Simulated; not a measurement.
# Au: vibrational heat capacity

Gold (Au), cubic, space group Fm3̄m (No. 225), with a = 4.083 Å. The phonons behind the curve were computed with PBEsol by linear response on a 4 × 4 × 4 mesh of wavevectors (a plane-wave cutoff of 420 eV and 20 × 20 × 20 k-points), at the computed lattice constants.

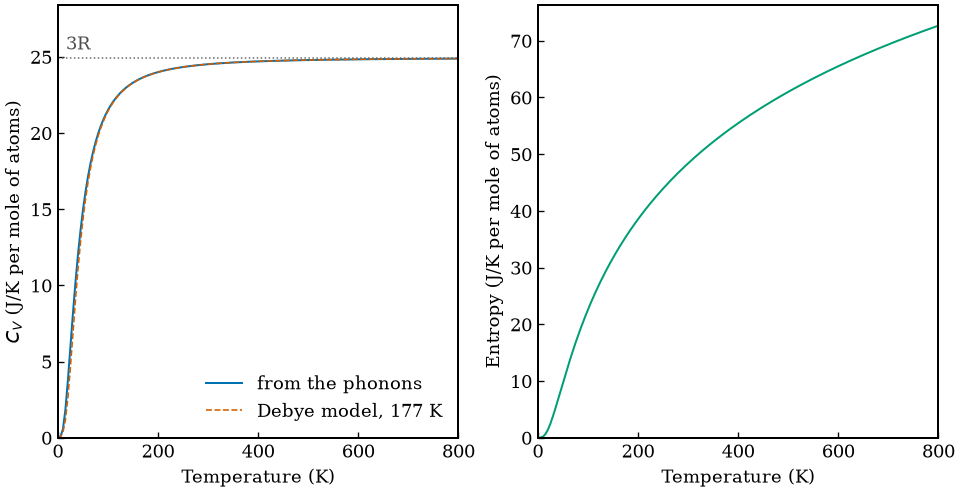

At 300 K the heat capacity is 24.5 J/K per mole of atoms, 98 % of the classical 3R = 24.9. Half of 3R is reached at 42 K and 90 % at 120 K. The highest phonon frequency is 152 cm⁻¹, which corresponds to 219 K: far below that temperature the stiffest modes are hardly excited. The dashed line is a Debye model with 177 K, taken from the second moment of the spectrum. It departs most near 25 K, where it is 1.4 J/K lower than the sum over the computed modes. The vibrational entropy at 300 K is 48.4 J/K per mole of atoms. All of this is harmonic, at constant volume.

Measured cost: 3 min on 4 threads of Intel Xeon Platinum 8259CL at 2.50GHz (Skylake/Cascade Lake), shared host (DFPT phonons, PBEsol, Au, 1 atom, k-mesh 20×20×20, cutoff 420 eV, q-mesh 4×4×4).
